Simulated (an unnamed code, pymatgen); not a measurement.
# Which functional gets the lattice constants of YPd₃ right?

YPd₃ (space group Pm3̄m, No. 221), with a = 4.073 Å, as measured (Valence Instab., Proc. Int. Conf. 1982, 165 (1982)). The cell and the atoms were relaxed at zero pressure with six functionals in the unnamed code.

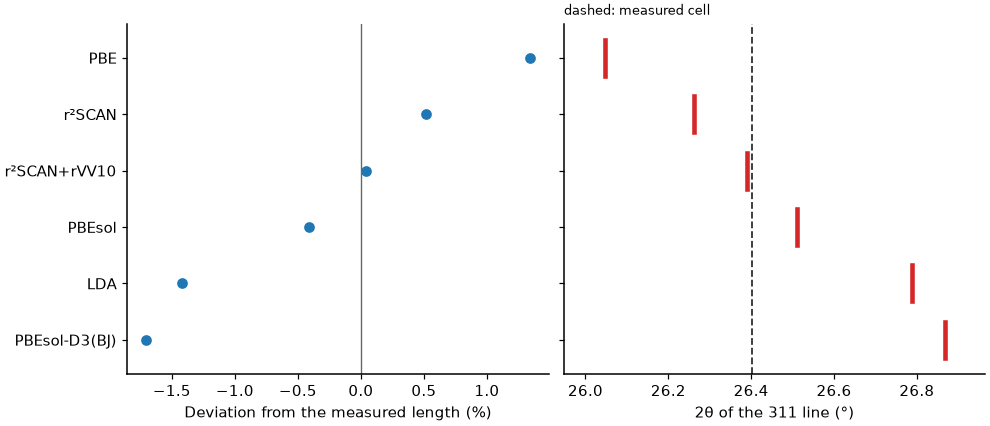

r²SCAN+rVV10 comes closest to the measured volume (+0.1 %); PBEsol-D3(BJ) gives the smallest cell (−5.0 %) and PBE the largest (+4.1 %). LDA, PBEsol and PBE follow in their usual order: LDA binds most strongly, PBE least. The dispersion correction in PBEsol-D3(BJ) makes the cell's volume 3.8 % smaller than with PBEsol alone. In a powder pattern that matters: with Ag Kα radiation (0.5609 Å) the (311) line stands at 26.40° for the measured cell and between 26.05° and 26.87° for the computed ones, a smaller cell giving the larger angle. The computed cells leave out thermal expansion and zero-point motion, which usually make a real cell slightly larger; the temperature of the measurement isn't recorded.

| functional | a (Å) | volume (%) |
| --- | --- | --- |
| measured | 4.073 |  |
| PBEsol-D3(BJ) | 4.004 | −5.0 |
| LDA | 4.015 | −4.2 |
| PBEsol | 4.056 | −1.2 |
| r²SCAN+rVV10 | 4.075 | +0.1 |
| r²SCAN | 4.094 | +1.6 |
| PBE | 4.128 | +4.1 |

Wall times of the underlying runs (YPd3), all on 4 threads of Arm Neoverse V1, shared host:

| program | run | level | atoms | k-mesh | cutoff | wall time |
| --- | --- | --- | --- | --- | --- | --- |
| pymatgen | X-ray powder pattern | – | – | – | – | 2.2 s |
| unnamed code | cell relaxation | PBEsol | 4 | 8×8×8 | 420 eV | 6.4 s |
| unnamed code | cell relaxation | PBE | 4 | 8×8×8 | 420 eV | 6.9 s |
| unnamed code | cell relaxation | LDA | 4 | 8×8×8 | 420 eV | 6.9 s |
| unnamed code | cell relaxation | r2SCAN | 4 | 8×8×8 | 500 eV | 14 s |
| unnamed code | cell relaxation | r2SCAN+rVV10 | 4 | 8×8×8 | 500 eV | 14 s |
| unnamed code | cell relaxation | PBEsol-D3(BJ) | 4 | 8×8×8 | 420 eV | 9.2 s |
